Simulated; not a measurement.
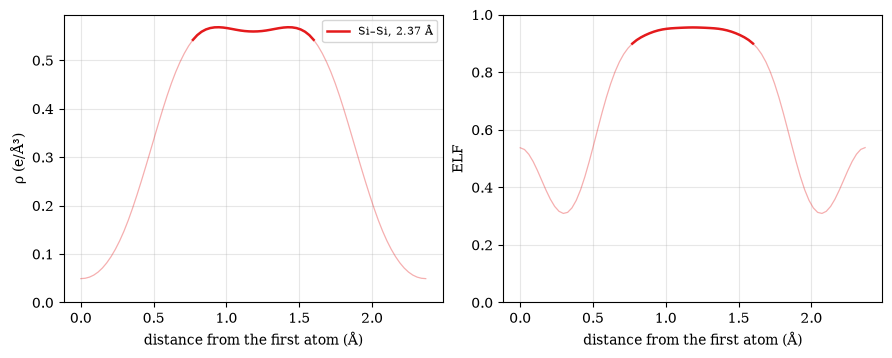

The picture shows: Si. Valence pseudo-density and ELF along straight lines between neighbouring atoms. Thin, pale parts lie inside the atomic spheres.

Space group Fd-3m; a structure from a database of computed crystals, not necessarily the ambient phase.

Computed with DFT PBE, scalar-relativistic, plane waves, PAW.

In a PAW calculation such maps are meaningful between the atoms, not at the nuclei.

```yaml
crystal:
  lattice:
    - [5.47009, 0.00000, 0.00000]
    - [0.00000, 5.47009, 0.00000]
    - [0.00000, 0.00000, 5.47009]
  atoms:
    - { symbol: Si, position: [0.25000, 0.25000, 0.25000] }
    - { symbol: Si, position: [0.75000, 0.75000, 0.25000] }
    - { symbol: Si, position: [0.75000, 0.25000, 0.75000] }
    - { symbol: Si, position: [0.25000, 0.75000, 0.75000] }
    - { symbol: Si, position: [0.00000, 0.00000, 0.00000] }
    - { symbol: Si, position: [0.50000, 0.50000, 0.00000] }
    - { symbol: Si, position: [0.50000, 0.00000, 0.50000] }
    - { symbol: Si, position: [0.00000, 0.50000, 0.50000] }
```

> What can be read from the curves?

Si–Si (2.37 Å): ρ at the midpoint is about 0.56 e/Å³; the ELF peaks at about 0.95 between the atoms (localised, covalent bonding).

Timing: the PBE cell relaxation behind this (2 atoms in its input) took 5.1 s on 4 threads of Intel Xeon at 2.1 GHz (Emerald Rapids), with a peak memory of 0.32 GiB. The command was `dft run input.yaml --threads 4 --pin off --max-ram 8192MiB --backend cpu --events-out ev --progress --plain --runs-dir out`. The host was shared, and the program was a development build.
